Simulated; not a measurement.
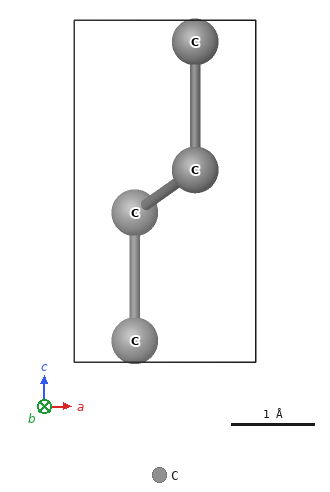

The structure (ball-and-stick view of the cell of the calculation, along the b axis). Near neighbours in the crystal (not all of them lie inside the picture): C has 4 C at 1.54 Å.

C: field-gradient calculation

The run: field-gradient calculation of C (P6₃/mmc, 4 atoms in the cell). Method and program: DFT, PBE, plane waves, PAW, no spin polarisation.

The input:
```yaml
crystal:
  lattice:
    - [2.5221, 0.0, 0.0]
    - [-1.26105, 2.1842026709, 0.0]
    - [0.0, 0.0, 4.1186]
  atoms:
    - { symbol: C, position: [0.3333333333, 0.6666666667, 0.0626358682] }
    - { symbol: C, position: [0.6666666667, 0.3333333333, 0.5626358682] }
    - { symbol: C, position: [0.3333333333, 0.6666666667, 0.4373641318] }
    - { symbol: C, position: [0.6666666667, 0.3333333333, 0.9373641318] }
kpoints:
  mp_grid: { grid: [8, 8, 5] }
scf:
  occupations: { method: fermi_dirac, width: 0.05 }
  convergence: { dr2_threshold: 1.0e-11 }
hamiltonian:
  xc: pbe
  pseudopotentials: { kind: paw }
output:
  forces: true
  stress: true
  populations: true
  efg: { contact_densities: true }
```

Hardware: 1 thread of Arm Neoverse V1, 24 GiB of memory available, shared host.

Launched with:
```bash
dft run input.yaml --threads 1 --pin off --max-ram 2560MiB --backend cpu --events-out ev --progress --plain --runs-dir out
```

Output:
```
Engine: dft, aarch64-unknown-linux-gnu
Pseudopotentials: kind: paw
Pseudopotential: C, paw, valence charge 4, recommended cutoff 420 eV (normal), C.paw
Functional definition: PBE
  parameter kappa = 0.804
  parameter beta = 0.06672455060314922
  exchange = pbe_x(kappa = kappa, mu = beta*pi^2/3)
  correlation = pbe_c(beta = beta)
Crystal: 4 atoms, lattice volume = 22.688 Å³
Basis set: ecut = 420 eV, 451 PW (Γ), exchange–correlation on 36×36×60 points (8 copies of the dense FFT grid, shifted against one another)
Bands: 12, of which v1, the nominal top of the filled ones, is band 8 counted from 1 (7 counted from 0)
Symmetry: 24 space group operations
Space group: P63/mmc (ITA 194), of the structure as read, at distance tolerance 2.8e-5 Å
k-points: 30 of 320
Non-local potential: C, projectors of the file, l = 0: 2, l = 1: 2, l = 2: 1
PAW form: soft (Blöchl's): semilocal exchange-correlation on the pseudo side does not see the compensation charge
PAW one-centre angular grid: C, 110 points (default); XC on 64 Gauss nodes
Initial density: superposition of atomic densities (neutral atoms: chi_scale 0, normalization atom), corrected by the library's trained network
Initial wavefunctions: pseudopotential atomic-orbital guess
Functional: x = pbe(κ = 0.804, μ = 0.2195149727645171), c = pbe(β = 0.06672455060314922)
SCF iter   1: F=—  HF=-1003.109149 eV  |F-HF|=—  |Δ(HF+E_count)|=         —  Δρ=3.78e-3  dr2=1.54e-3  ethr=1.77e-3  ⟨swp⟩=5.8  Hψ=2134  notcnv=0
preconditioner: auto → none  [insulator: Δε(μ)=3.723 eV  Ē_g=16.928 eV  σ=0.050 eV  W_gap=1.00  n_scr=2 (ndim 8)  ℏωp=31.2 eV  f_vac=0.000  D(μ)=0.00/eV (n_scr^D=0)  ε∞_Penn≈4.4]
SCF iter   2: F=—  HF=-1003.108742 eV  |F-HF|=—  |Δ(HF+E_count)|=   4.07e-4  Δρ=1.69e-3  dr2=2.40e-4  ethr=9.61e-6  ⟨swp⟩=1.9  Hψ=704  notcnv=0
SCF iter   3: F=—  HF=-1003.108813 eV  |F-HF|=—  |Δ(HF+E_count)|=   7.01e-5  Δρ=2.42e-4  dr2=3.30e-6  ethr=1.50e-6  ⟨swp⟩=2.5  Hψ=584  notcnv=0
SCF iter   4: F=—  HF=-1003.108816 eV  |F-HF|=—  |Δ(HF+E_count)|=   3.60e-6  Δρ=2.12e-5  dr2=9.01e-8  ethr=2.06e-8  ⟨swp⟩=2.6  Hψ=604  notcnv=0
SCF iter   5: F=—  HF=-1003.108816 eV  |F-HF|=—  |Δ(HF+E_count)|=   6.03e-7  Δρ=4.70e-6  dr2=3.78e-9  ethr=5.63e-10  ⟨swp⟩=2.4  Hψ=611  notcnv=0
SCF iter   6: F=—  HF=-1003.108816 eV  |F-HF|=—  |Δ(HF+E_count)|=  6.55e-10  Δρ=5.70e-7  dr2=4.43e-11  ethr=2.36e-11  ⟨swp⟩=2.0  Hψ=578  notcnv=0
SCF iter   7: F=-1003.108816 eV  HF=-1003.108816 eV  |F-HF|=4.55e-13  |Δ(HF+E_count)|=  1.18e-11  Δρ=6.32e-8  dr2=5.33e-13  ethr=1.00e-12  ⟨swp⟩=5.4  Hψ=1427  notcnv=0
SCF 1 converged in 7 iterations: F = -1003.108816 eV  dr2 = 5.33e-13
  greatest PAW one-centre occupation: 0.645 electrons in one spin orbital (limit 2), on the C atom at site 3 (counted from 0), in its partial waves of l = 0
SCF converged after 7 iterations
Free energy (F): -1003.108816 eV
Harris-Foulkes:  -1003.108816 eV  (|F-HF|=4.55e-13)
Internal energy: -1003.108816 eV  (E = F + TS)
E sigma→0 (E₀):  -1003.108816 eV
Fermi energy:    15.448155 eV
--- Per-component energies (eV) ---
  E_band       = 69.482439
  E_kinetic    = 369.226637
  E_local      = -246.898392  (includes V_loc(G=0)·N_el)
  E_nonlocal   = 106.735082
  E_hartree    = 54.531661
  E_xc         = -194.931847
  E_vxc        = -242.006215  (∫ρ·V_xc dr)
  E_paw        = -396.878564  (= ΣΔE_a)
  E_vpaw       = -26.638035  (= ΣTr[D̂ρ^β])
  E_aug_tail   = 0.000034  (compensation charges beyond the density's cutoff)
  E_ewald      = -694.893426
  E_smearing   = -0.000000  (= −TS)
  E_closure    = 0.000000  (closes the sum)
  Σ components = -1003.108816   (vs F -1003.108816, Δ=0.00e0)
--- Forces (eV/Å), atoms counted from 1 ---
  atom   1  C      0.00000000    -0.00000000    -0.00102891
  atom   2  C      0.00000000     0.00000000    -0.00102891
  atom   3  C      0.00000000    -0.00000000     0.00102891
  atom   4  C     -0.00000000     0.00000000     0.00102891
  max |Σ_I F_I| component: 5.55e-17 eV/Å
--- Stress (GPa, compression-positive) ---
       -5.104475      -0.000000       0.000000
       -0.000000      -5.104475       0.000000
        0.000000       0.000000      19.787027
  P = ⅓ Tr σ = 3.1927 GPa (31.927 kbar)
--- PAW observables at the nuclei: V_zz in 10²¹ V/m², potentials from the cell's mean, atoms counted from 1 ---
  atom   1  C  V_zz =    +0.044866   η = 0.0000   by run symmetry: allowed
            electrostatic potential = -419.202170 V   contact ρ = 866.368014 e/Å³
  atom   2  C  V_zz =    +0.044866   η = 0.0000   by run symmetry: allowed
            electrostatic potential = -419.202170 V   contact ρ = 866.368014 e/Å³
  atom   3  C  V_zz =    +0.044866   η = 0.0000   by run symmetry: allowed
            electrostatic potential = -419.202170 V   contact ρ = 866.368014 e/Å³
  atom   4  C  V_zz =    +0.044866   η = 0.0000   by run symmetry: allowed
            electrostatic potential = -419.202170 V   contact ρ = 866.368014 e/Å³
--- Band table (eV; the first three rows and the last of 30) ---
  k-point 0: bands = ["-8.1854", "-2.3349", "-0.1055", "10.3285", "10.3285", "13.1350", "13.6173", "13.6173", "18.3636", "18.3636", "19.4660", "21.2354"]
  k-point 1: bands = ["-7.9077", "-3.8887", "1.9099", "10.5508", "10.5508", "11.6139", "13.1269", "13.1269", "18.8954", "18.8954", "20.0669", "21.2186"]
  k-point 2: bands = ["-7.0791", "-5.7175", "5.0780", "8.4872", "11.1866", "11.1866", "12.1302", "12.1302", "20.0746", "20.0746", "20.7932", "21.1199"]
  k-point 29: bands = ["-1.0146", "-0.1767", "0.9150", "1.7532", "4.1838", "5.3780", "8.8448", "9.3760", "20.7929", "21.8396", "21.9899", "23.9771"]
--- Löwdin populations: 4 sites ---
  site symbol       q [e]
     0      C      3.9858
     1      C      3.9858
     2      C      3.9858
     3      C      3.9858
  spilling = 0.003539 (of n_electrons = 16.000000)
```

File populations.tsv:
```
# site	symbol	l	j	q
# orbitals = lowdin
# n_electrons = 16.000000
# spilling = 0.003539
0	C	0_2S	-	0.948715
0	C	1_2P	-	3.037128
1	C	0_2S	-	0.948715
1	C	1_2P	-	3.037128
2	C	0_2S	-	0.948715
2	C	1_2P	-	3.037128
3	C	0_2S	-	0.948715
3	C	1_2P	-	3.037128
```

Summary:

- outcome: converged
- space group (tolerance 0.01 Å): P6₃/mmc (194)
- electrons treated: 16
- free energy: −1003.1088 eV
- Fermi energy: 15.448 eV
- gap on the k-point mesh: 3.72 eV
- pressure: 3.19 GPa
- field gradient V_zz (10²¹ V/m²): C 0.0449, C 0.0449, C 0.0449, C 0.0449
- largest force (length of the vector): 0.001 eV/Å
- wall time: 1.1 s
- peak memory: 0.26 GiB

Remarks:

Settings chosen away from the usual ones: kpoints.mp_grid.grid = [8, 8, 5], scf.convergence.dr2_threshold = 1e-11. These settings are looser than, or depart from, a standard set-up, so the numbers are not reference values for this system.
